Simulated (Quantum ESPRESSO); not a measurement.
# X-ray absorption near the S K edge of CdS with and without a core hole

Hawleyite (CdS), cubic, space group F4̄3m (No. 216); a = 5.833 Å. Nearest to the absorbing atom are four Cd at 2.53 Å. Quantum ESPRESSO's XSpectra gave the spectrum, with PBE and dipole transitions into the empty bands. The lines are broadened by a Lorentzian of 0.4 eV half width that widens to 1.75 eV at 25 eV.

Both curves are for the same site and scaled to the same mean over the first 20 eV, so a change of the whole doesn't show. Each counts energy from its own lowest empty level.

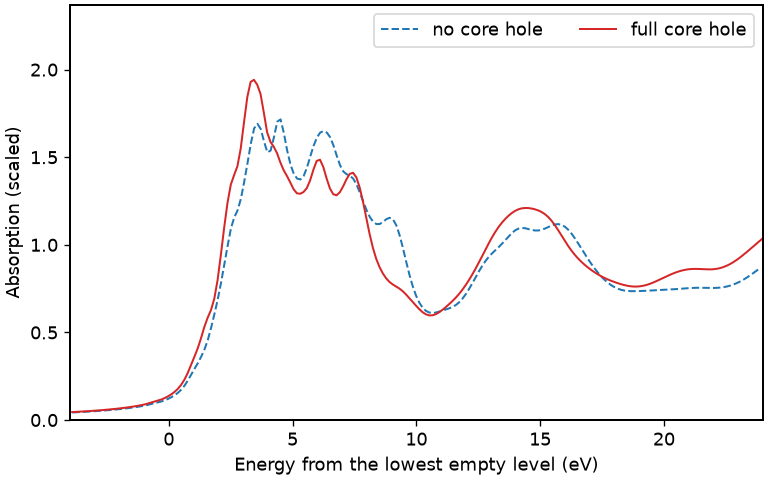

Point by point the curves differ by up to 20 % of the greatest height. A strong maximum moves from 3.6 to 3.4 eV. The cell is small for a core hole: its images are 5.8 Å away.

Values given without a source come from calculations.

Measured cost of the runs behind these results (PBE, CdS, cutoff 44 Ry), all on 4 MPI ranks of Arm Neoverse V2, shared host:

| program | run | atoms | k-mesh | core hole | wall time |
| --- | --- | --- | --- | --- | --- |
| Quantum ESPRESSO's pw.x | SCF | 2 | 8×8×8 | – | 7 s |
| Quantum ESPRESSO's xspectra.x | absorption spectrum | 2 | 7×7×7 | – | 21 s |
| Quantum ESPRESSO's pw.x | SCF | 8 | 3×3×3 | FCH | 28 s |
| Quantum ESPRESSO's xspectra.x | absorption spectrum | 8 | 4×4×4 | FCH | 29 s |

Each time is that of one step. Some steps read the files of earlier runs, which need not all be listed here.

[This study's Quantum ESPRESSO runs used version 7.5.]
